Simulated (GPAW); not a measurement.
# MgCdTe2 (P-4m2): G0W0 with GPAW, start to end

Aim: the G0W0 gap of MgCdTe2 (P-4m2) on LDA, step by step.

Main program and level: GPAW 26.7.0; LDA and many-body steps on it, plane waves.

## Step 1: The structure

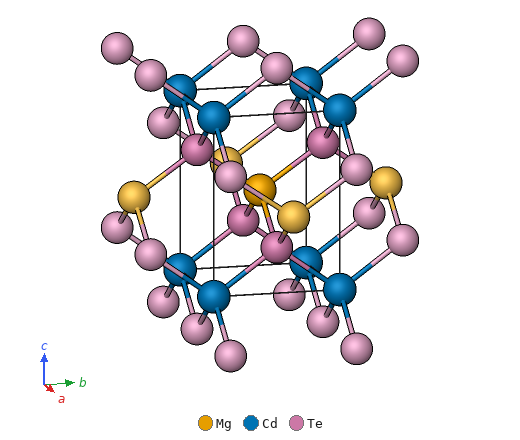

The cell as given, slightly off an axis (magnesium orange, cadmium blue, tellurium pink). Some periodic images of atoms are drawn too.

The cell and positions are those that the Materials Project relaxed with its own functionals (PBE, PBE+U or r2SCAN), kept fixed. Spin-orbit coupling is left out unless a step names it.

## Step 2: Ground state

This step: GPAW 26.7.0; DFT, LDA, plane waves, PAW.

The ground-state density comes first.

The input, run.py:

```python
import json
import numpy as np
from gpaw.mpi import world
from ase import Atoms
from gpaw import GPAW, PW, FermiDirac

atoms = Atoms(['Mg', 'Cd', 'Te', 'Te'],
    cell=[[4.6136162000, 0.0000000000, 0.0000000000],
      [0.0000000000, 4.6136162000, 0.0000000000],
      [0.0000000000, 0.0000000000, 6.4904664300]],
    scaled_positions=[[0.5000000000, 0.5000000000, 0.5000000000],
      [0.0000000000, 0.0000000000, 0.0000000000],
      [0.0000000000, 0.5000000000, 0.2554496500],
      [0.5000000000, 0.0000000000, 0.7445503500]],
    pbc=(True, True, True))
calc = GPAW(mode=PW(450),
    xc='LDA',
    kpts={'size': (6, 6, 4), 'gamma': True},
    occupations=FermiDirac(0.001),
    nbands=-8,
    convergence={'density': 1e-6, 'bands': -3},
    maxiter=100,
    txt='gs.txt')
atoms.calc = calc
res = {'energy': atoms.get_potential_energy()}
kpts = calc.get_ibz_k_points()
res['kpts'] = kpts
res['eigenvalues'] = [calc.get_eigenvalues(kpt=k) for k in range(len(kpts))]
res['n_electrons'] = calc.get_number_of_electrons()
calc.write('gs.gpw')

if world.rank == 0:
    with open('result.json', 'w') as f:
        json.dump(res, f, default=lambda x: x.tolist())
```

Started as:

```
> mpirun -n 4 gpaw python run.py
```

Numbers of over 12 decimals in the logs are rounded to 6 here.

The program printed:

```text
__  _  _
 | _ |_)|_||  |
 |__||  | ||/\| - 26.7.0

Input parameters:
  mode=PW(ecut=450.000000),
  convergence={'density': 1e-06, 'bands': -3},
  kpts=MonkhorstPack(size=(6, 6, 4), gamma=True),
  maxiter=100,
  nbands=-8,
  occupations=Occupations(name='fermi-dirac', width=0.001, fixmagmom=False),
  xc=XC(name='LDA')
  [... matrices ...]
Diagonalizing LCAO Hamiltonian
Converting LCAO to pw mode
    .----------.
   /|          |
  / |          |
 *  |          |
 |  |          |
 |  | TeMg     |
 |  |          |
 |Te|          |
 |  .----------.
 | /          /
 |/          /
 Cd---------*

Atoms  # Å, Bohr magnetons
|   | symbol |        x |        y |        z |    initial magnetic moments |
| 0 |     Mg | 2.306808 | 2.306808 | 3.245233 | ( 0.0000,  0.0000,  0.0000) |
| 1 |     Cd | 0.000000 | 0.000000 | 0.000000 | ( 0.0000,  0.0000,  0.0000) |
| 2 |     Te | 0.000000 | 2.306808 | 1.657987 | ( 0.0000,  0.0000,  0.0000) |
| 3 |     Te | 2.306808 | 0.000000 | 4.832479 | ( 0.0000,  0.0000,  0.0000) |

Unit cell  # Å
| periodic |        x |        y |        z |  lengths |    angles |
|      yes | 4.613616 | 0.000000 | 0.000000 | 4.613616 | 90.000000 |
|      yes | 0.000000 | 4.613616 | 0.000000 | 4.613616 | 90.000000 |
|      yes | 0.000000 | 0.000000 | 6.490466 | 6.490466 | 90.000000 |

Number of symmetries: 8
Symmetry operations  # r_c * U_cc + t_c -> r_c
|   | kind |            matrix            |
| 0 |  E   |  1, 0, 0,  0, 1, 0,  0, 0, 1 |
| 1 |  σ   |  1, 0, 0,  0,-1, 0,  0, 0, 1 |
| 2 |  C2  |  0, 1, 0,  1, 0, 0,  0, 0,-1 |
| 3 |  S4  |  0, 1, 0, -1, 0, 0,  0, 0,-1 |
| 4 |  S4  |  0,-1, 0,  1, 0, 0,  0, 0,-1 |
| 5 |  C2  |  0,-1, 0, -1, 0, 0,  0, 0,-1 |
| 6 |  σ   | -1, 0, 0,  0, 1, 0,  0, 0, 1 |
| 7 |  C2  | -1, 0, 0,  0,-1, 0,  0, 0, 1 |

BZ-sampling:
  Number of BZ points: 144
  Number of IBZ points: 30

  Monkhorst-Pack size: [6, 6, 4]
  Monkhorst-Pack shift: [0.083333, 0.083333, 0.125]

K-points  # in reciprocal-cell coordinates
|     |                                coordinates |     weight |
|   0 | (  0.00000000,   0.00000000,   0.00000000) | 0.00694444 |
|   1 | (  0.00000000,   0.00000000,   0.25000000) | 0.01388889 |
|   2 | (  0.00000000,   0.00000000,   0.50000000) | 0.00694444 |
|   3 | (  0.16666667,   0.00000000,   0.00000000) | 0.02777778 |
|   4 | (  0.16666667,   0.00000000,   0.25000000) | 0.05555556 |
|   5 | (  0.16666667,   0.00000000,   0.50000000) | 0.02777778 |
|   6 | (  0.16666667,   0.16666667,   0.00000000) | 0.02777778 |
|   7 | (  0.16666667,   0.16666667,   0.25000000) | 0.05555556 |
|   8 | (  0.16666667,   0.16666667,   0.50000000) | 0.02777778 |
|   9 | (  0.33333333,   0.00000000,   0.00000000) | 0.02777778 |
| ... |                                            |            |
|  29 | (  0.50000000,   0.50000000,   0.50000000) | 0.00694444 |

Plane wave coefficients: 3048
Cutoff: 450.000000 eV

Spin-components: 1 (collinear spins)
Bands:           25
Projectors:      21
Spin-degeneracy: 2
Datatype:        complex128

  Storage: CPU
  Wave functions: 35_796_000 bytes (8_949_000 per core)
  Projectors: 41_523_360 bytes (10_380_840 per core)
  [... matrices ...]
Parallelization:
  kpt:    4
  domain: 1
  band:   1

Density:
  Valence electrons: 34.0
  Components: 1
  Grid points: [24 24 32]
  Charge: 0.0  # |e|

Potential:
  Grid points: [24 24 32]

species:
  Mg:
    name:    Magnesium
    Z:       12.0
    valence: 10
    core:    2
    charge:  0.0  # [|e|]
    compensation charges:
      type: gauss
      rc: 0.33  # [Å]
      lmax: 2
    cutoffs:
      filter: 1.86  # [Å]
      core: 0.54  # [Å]
    projectors
    | kind |    occ | energy [eV] | rcut [Å] |
    |   2s |  2.000 |     -79.291 |    1.090 |
    |   3s |  2.000 |      -4.782 |    1.090 |
    |   2p |  6.000 |     -46.725 |    1.085 |
    |   3p |  0.000 |      -1.374 |    1.085 |
    |    d |        |       0.000 |    1.037 |

    Using partial waves for Mg as LCAO basis

  Cd:
    name:    Cadmium
    Z:       48.0
    valence: 12
    core:    36
    charge:  0.0  # [|e|]
    compensation charges:
      type: gauss
      rc: 0.38  # [Å]
      lmax: 2
    cutoffs:
      filter: 2.12  # [Å]
      core: 2.62  # [Å]
    projectors
    | kind |    occ | energy [eV] | rcut [Å] |
    |   5s |  2.000 |      -5.950 |    1.191 |
    |   5p |  0.000 |      -1.328 |    1.228 |
    |   4d | 10.000 |     -11.904 |    1.164 |
    |    s |        |      21.261 |    1.191 |
    |    p |        |      25.883 |    1.228 |
    |    d |        |      15.307 |    1.164 |

    Using partial waves for Cd as LCAO basis

  Te:
    name:    Tellurium
    Z:       52.0
    valence: 6
    core:    46
    charge:  0.0  # [|e|]
    compensation charges:
      type: gauss
      rc: 0.36  # [Å]
      lmax: 2
    cutoffs:
      filter: 2.09  # [Å]
      core: 3.17  # [Å]
    projectors
    | kind |    occ | energy [eV] | rcut [Å] |
    |   5s |  2.000 |     -15.337 |    1.180 |
    |   5p |  4.000 |      -6.113 |    1.196 |
    |    s |        |      11.875 |    1.180 |
    |    p |        |      21.098 |    1.196 |
    |    d |        |       0.000 |    1.238 |

    Using partial waves for Te as LCAO basis

Reference energy: -526738.188955  # eV

eigensolver:
  PPCG
  Converge bands: -3
  niter=2

density mixing:
  MSR1-Mixer
  Pratt-step length: 0.05
  Maximum mixing coefficient: 0.75
  Old densities: 10
  SVD Regularization: 0.005
  Good broyden scale: 1.0
  Trust region scale: 1.0
  Backstep threshold: 4.0
  History deletion threshold: 6.0
  Fourier metric: weight=20.0, sigma=0.015

occupation numbers:
  Fermi-Dirac:
    width: 0.0010  # eV

poisson solver:
  ecut: 3600.000000  # eV

xc functional:
  name: None

Initialization done in: 0.866 s

convergence criteria:
- Maximum integral of absolute [dens]ity change: 1e-06 electrons / valence electron
- Maximum [total energy] change in last 3 cyles: 0.0005 eV / valence electron
- Maximum integral of absolute [eigenst]ate change: 4e-08 eV^2 / valence electron
maximum number of iterations: 100

SCF iterations
|iter     |     time |      energy | eigst |  dens |
|iter:   1|  |  -14.113564 | +0.41 |       |
|iter:   2|  |  -14.023608 | -0.98 | -1.22 |
|iter:   3|  |  -13.665072 | -1.39 | -1.26 |
|iter:   4|  |  -13.656668 | -2.86 | -1.78 |
|iter:   5|  |  -13.655456c| -3.60 | -2.26 |
|iter:   6|  |  -13.655417c| -4.41 | -2.81 |
|iter:   7|  |  -13.655406c| -5.42 | -3.33 |
|iter:   8|  |  -13.655407c| -6.89 | -3.69 |
|iter:   9|  |  -13.655407c| -7.46c| -4.59 |
|iter:  10|  |  -13.655407c| -8.09c| -5.25 |
|iter:  11|  |  -13.655407c| -8.38c| -5.92 |
|iter:  12|  |  -13.655407c| -8.75c| -6.37c|

Converged in 12 steps
SCF loop duration: 7.377 s (0.615 s/step)
Energy contributions relative to reference atoms: (reference = -526738.188955)
  [... matrices ...]
Energy contributions:
  Kinetic:          22.055816
  Coulomb:         -20.876662
  Zero:              0.352357
  External:          0.000000
  Xc:              -15.186919
  Entropy:          -0.000000
  Spinorbit:         0.000000
  ----------------------------
  Free energy:     -13.655407
  Extrapolated:    -13.655407

dipole moment: (-35.070334, -35.070334, -21.535290)  # |e|*Ang

Fermi level: 2.971
Eigenvalues  # (at kpt = [0.000, 0.000, 0.000])
| band index |      eig [eV] | occ [0-2] |
|          0 |       -72.314 |     2.000 |
|        ... |               |           |
|          9 |        -5.142 |     2.000 |
|         10 |        -5.043 |     2.000 |
|         11 |        -1.212 |     2.000 |
|         12 |         0.928 |     2.000 |
|         13 |         0.928 |     2.000 |
|         14 |         2.395 |     2.000 |
|         15 |         2.443 |     2.000 |
|         16 |         2.443 |     2.000 |
|         17 |         3.667 |     0.000 |
|         18 |         5.133 |     0.000 |
|         19 |         5.495 |     0.000 |
|         20 |         7.402 |     0.000 |
|         21 |         7.402 |     0.000 |
|         22 |         7.411 |     0.000 |
|         23 |        10.215 |     0.000 |
|         24 |        11.576 |     0.000 |

Gap: 1.224 eV
Transition (v -> c):
  (s=0, k=0, n=16, [0.00, 0.00, 0.00]) -> (s=0, k=0, n=17, [0.00, 0.00, 0.00])
No difference between direct/indirect transitions
# Writing to gs.gpw (mode='')
  [... matrices ...]
```

The job ended after 9.7 s (4 MPI ranks of Arm Neoverse V2, shared host; peak memory 0.75 GiB).

This step gave:

```
total energy               : -13.66 eV
gap                        : 1.224 eV
k of the valence top       : 0, 0, 0
k of the conduction bottom : 0, 0, 0
least direct gap           : 1.224 eV
```

The gap is direct, at Γ.

## Step 3: Empty states on the mesh, 2×2×2 mesh, 474 bands

The sums over transitions need many empty states on a uniform mesh; this step solves for them.

The input, run.py:

```python
import json
import numpy as np
from gpaw.mpi import world
from gpaw import GPAW

calc = GPAW('gs.gpw').fixed_density(kpts={'size': (2, 2, 2), 'gamma': True},
    parallel={'domain': 1, 'band': 1},
    txt='nscf.txt')
calc.diagonalize_full_hamiltonian(nbands=474)
calc.write('full.gpw', mode='all')
res = {}
kpts = calc.get_ibz_k_points()
res['kpts'] = kpts
res['eigenvalues'] = [calc.get_eigenvalues(kpt=k) for k in range(len(kpts))]
res['n_electrons'] = calc.get_number_of_electrons()

if world.rank == 0:
    with open('result.json', 'w') as f:
        json.dump(res, f, default=lambda x: x.tolist())
```

Started as:

```
> mpirun -n 4 gpaw python run.py
```

The program printed:

```text
Diagonalizing LCAO Hamiltonian
Converting LCAO to pw mode
convergence criteria:
- Maximum integral of absolute [eigenst]ate change: 4e-08 eV^2 / valence electron
maximum number of iterations: 100

SCF iterations
|iter     |     time |      energy | eigst |  dens |
|iter:   1|  |             | +0.41 |       |
|iter:   2|  |             | -1.16 |       |
|iter:   3|  |             | -2.51 |       |
|iter:   4|  |             | -3.87 |       |
|iter:   5|  |             | -4.98 |       |
|iter:   6|  |             | -6.17 |       |
|iter:   7|  |             | -7.15 |       |
|iter:   8|  |             | -7.82c|       |
SCF steps: 8
  __  _  _
 | _ |_)|_||  |
 |__||  | ||/\| - 26.7.0

Input parameters:
  mode=PW(ecut=450.000000),
  convergence={'density': 1e-06, 'bands': -3},
  gpts=array([24, 24, 32]),
  kpts=MonkhorstPack(size=(2, 2, 2), gamma=True),
  maxiter=100,
  nbands=25,
  occupations=Occupations(name='fermi-dirac', width=0.001, fixmagmom=False),
  parallel={'domain': 1, 'band': 1},
  xc=XC(name='LDA')
Matrix size: 2983x2983
# Writing to full.gpw (mode='all')
  [... matrices ...]

timing:  # [seconds]
  Total: 43.697  # ━━━━━━━━━━━━━━━━━━━━━━━━━━━━━━━━━━━━━━━━━━━━━━━━━━━━━━━━━━
```

Elapsed: 47 s, on 4 MPI ranks; peak memory 3 GiB; 3.1 min of CPU time.

Numbers from this step:

```yaml
gap: 1.224 eV
k_of_the_valence_top: 0, 0, 0
k_of_the_conduction_bottom: 0, 0, 0
least_direct_gap: 1.224 eV
k_points_computed: 6
lowest_point_of_the_top_converged_band_above_the_valence_top: 120.5573 eV
```

On this mesh the gap is 1.224 eV.

## Step 4: Screening and self-energy, 2×2×2 mesh, 216 bands, screening to 78 eV

G0W0 replaces the xc potential by the self-energy, built once from these orbitals. Only a window of levels is corrected, while the sums run over the empty bands that the input names.

This step: G0W0 on LDA, plane waves, PAW.

The input, run.py:

```python
import json
import numpy as np
from gpaw.mpi import world
from gpaw.response.g0w0 import G0W0

gw = G0W0('full.gpw',
    filename='gw',
    kpts=[0],
    bands=(15, 19),
    ecut=78,
    nbands=216,
    integrate_gamma='WS',
    ppa=True)
gw.calculate()
res = {mode: {k: v for k, v in r.items() if k != 'sigma_eskwn'}
       for mode, r in gw.all_results.items()}

if world.rank == 0:
    with open('result.json', 'w') as f:
        json.dump(res, f, default=lambda x: x.tolist())
```

Started as:

```
> mpirun -n 4 gpaw python run.py
```

The program printed:

```text
Using integrator: PointIntegrator
FrequencyGridDescriptor(from 0.000+0.000j to 0.000+27.211j eV, 2 points)
Nonperiodic BCs:  [False False False]
Using integrator: PointIntegrator
FrequencyGridDescriptor(from 0.000+0.000j to 0.000+27.211j eV, 2 points)
Nonperiodic BCs:  [False False False]
  ___  _ _ _
 |   || | | |
 | | || | | |
 |__ ||_____|
 |___|

BZ k-points: Symmetries present (total): 8

  [... matrices ...]
8 k-points: 2 x 2 x 2 Monkhorst-Pack grid + [1/4,1/4,1/4]
6 k-points in the irreducible part of the Brillouin zone
       k-points in crystal coordinates                weights
   0:     0.00000000    0.00000000    0.00000000          1/8
   1:     0.00000000    0.00000000    0.50000000          1/8
   2:     0.50000000    0.00000000    0.00000000          2/8
   3:     0.50000000    0.00000000    0.50000000          2/8
   4:     0.50000000    0.50000000    0.00000000          1/8
   5:     0.50000000    0.50000000    0.50000000          1/8

Distributing spins, k-points and bands (1 x 1 x 4) over 4 processes
Number of blocks: 1

Quasi particle states:
k-points (IBZ indices): [0]
Band range: (15, 19)
  [... matrices ...]
Computational parameters:
Plane wave cut-off: 78 eV
Number of bands: 216
Coulomb cutoff: None
Broadening: 0.1 eV

fxc modes: GW
Kernel: RPA
Using Godby-Needs plasmon-pole approximation:
  Fitting energy: i*E0, E0 = 1.000 Hartree
Summing all q:

Calculating screened Coulomb potential
No Coulomb truncation
FrequencyGridDescriptor(from 0.000+0.000j to 0.000+27.211j eV, 2 points)
Removing empty qpoint cache files...

Calculating chi0 body with:
    Ground state adapter containing:
    Number of spins: 1
    Number of kpoints: 8
    Number of irreducible kpoints: 6
    Number of completely occupied states: 17
    Number of partially occupied states: 17
    Occupied states memory: 4.78125 M / cpu

    Linear response parametrization:
    q_c: [0.0, 0.0, 0.0]
    Number of frequency points: 2
    Planewave cutoff: 78.0
    Number of bands: 216
    Number of planewaves: 229
    Broadening (eta): 1e-06
    comm.size: 4
    kncomm.size: 4
    blockcomm.size: 1

    Memory estimate of potentially large arrays:
        chi0_wGG: 1.600372 M / cpu
Integrating chi0 body.

Symmetries of q_c:
    Direct symmetries (Uq -> q): 8
    Indirect symmetries (TUq -> q): 8
In total 16 allowed symmetries.

  [... matrices ...]
6 groups of equivalent kpoints. 25.0% reduction.

Integral kind: response function
Integrating chi0 head and wings.

Symmetries of q_c:
    Direct symmetries (Uq -> q): 8
    Indirect symmetries (TUq -> q): 8
In total 16 allowed symmetries.

  [... matrices ...]
6 groups of equivalent kpoints. 25.0% reduction.

Integral kind: response function wings

Calculating chi0 body with:
    Ground state adapter containing:
    Number of spins: 1
    Number of kpoints: 8
    Number of irreducible kpoints: 6
    Number of completely occupied states: 17
    Number of partially occupied states: 17
    Occupied states memory: 4.78125 M / cpu

    Linear response parametrization:
[... the further q-points ...]

Results:
f:      Occupation numbers
eps:     KS-eigenvalues [eV]
vxc:     KS vxc [eV]
exx:     Exact exchange [eV]
sigma:   Self-energies [eV]
dsigma:  Self-energy derivatives
Z:       Renormalization factors
qp:      QP-energies [eV]

k-point 0 (0): (0.000, 0.000, 0.000)                GW
band       f     eps     vxc     exx   sigma  dsigma       Z      qp
                                                                   GW
  15   1.000   2.443 -14.979 -17.143   1.799  -0.279   0.782   2.157
  16   1.000   2.443 -14.979 -17.143   1.799  -0.279   0.782   2.157
  17   0.000   3.667 -12.695  -8.194  -3.540  -0.254   0.798   4.433
  18   0.000   5.133  -9.025  -4.950  -3.688  -0.247   0.802   5.444
```

The job ended after 20 s (4 MPI ranks; peak memory 1.6 GiB; 79 s of CPU time).

Numbers from this step:

| Quantity | Value |
| --- | --- |
| G0W0 gap on the points computed | 2.276 eV |
| least direct G0W0 gap on the computed points | 2.276 eV |
| Z at the valence top | 0.7817 |
| Z at the conduction bottom | 0.7977 |
| starting gap on the mesh | 1.224 eV |
| k of the valence top | 0, 0, 0 |
| k of the conduction bottom | 0, 0, 0 |

The gap on the mesh goes from 1.22 eV to 2.28 eV, a correction of +1.05 eV.

Limits: finite bands, cutoff and mesh; no spin-orbit coupling; coarse k mesh. v1 is the top filled band, c1 the lowest empty one. The levels before and after the correction (eV, zero at the valence-band top of each column):

|  | conduction bottom | valence top |
| --- | --- | --- |
| Kohn-Sham | 1.22 | 0.00 |
| G0W0 | 2.28 | 0.00 |

|  | level | energy (eV) |
| --- | --- | --- |
| Kohn-Sham | Γ v2-v1 | 0.000 |
| Kohn-Sham | Γ c1 | 1.224 |
| Kohn-Sham | Γ c2 | 2.690 |
| G0W0 | Γ v2-v1 | 0.000 |
| G0W0 | Γ c1 | 2.276 |
| G0W0 | Γ c2 | 3.286 |

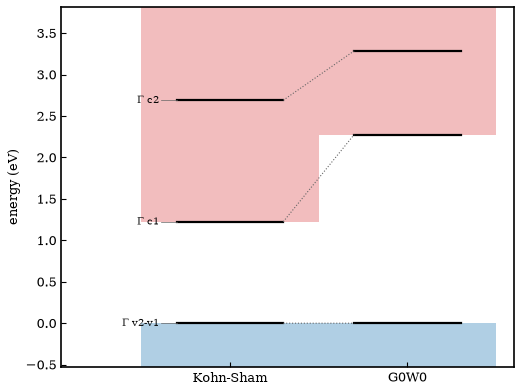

Levels before and after the correction. Shaded: valence and conduction bands.

## Step 5: Where the time went

Times are wall times on 4 MPI ranks of Arm Neoverse V2, shared host, good to a factor of about two.

| step | time | share | memory (GiB) |
| --- | --- | --- | --- |
| ground state | 9.7 s | 13 % | 0.75 |
| empty states on the mesh | 47 s | 62 % | 3.0 |
| screening and self-energy | 20 s | 26 % | 1.6 |

## Step 6: Summary of results

| Quantity | Value |
| --- | --- |
| LDA gap | 1.22 eV, direct |
| G0W0 gap on the mesh | 2.28 eV |
| GW settings | 2×2×2 mesh, 216 bands, screening to 78 eV, Godby-Needs plasmon pole |
| known limits | not at the basis limit; no spin-orbit coupling; coarse k mesh |

G0W0 moves the gap on the mesh from 1.22 eV to 2.28 eV (+1.05 eV), with Z of 0.78 and 0.80 at the edges. Only 1 of the mesh's irreducible points was corrected, so a valley elsewhere could overtake. The dearest step here is «empty states on the mesh». Bands and cutoff are finite, so the gap is not at the basis limit. The miss can reach some tenths of an eV and take either sign; the mesh is an error of its own. These stock PAW sets were not made for GW; the filled d or f shell of Te lies in the frozen core, which bears on start and correction. In the G0W0 run levels were corrected at 1 k point alone, so a gap called «on the mesh» is the least over those, and an edge elsewhere would be missed. The 2×2×2 mesh is coarse for this cell, which bears on the long-range parts of exchange and screening. The many-body steps are scalar-relativistic: spin-orbit coupling is not in them.

[Paths, hosts, dates, memory and timing lines, banners, echoed tables and standing remarks are left out of the program output.]

[Logs are printed without paths, hosts, clocks, repeated set-up lines and the standing remarks that a program may print on its own settings, such as how far it seeks lower states.]

[Runs of the session that timed out or met a known fault of the program may be left out.]

[Hosts, paths, dates, database ids (printed as entryN), source tags and the programs' standing remarks are cut or masked in the printed files.]
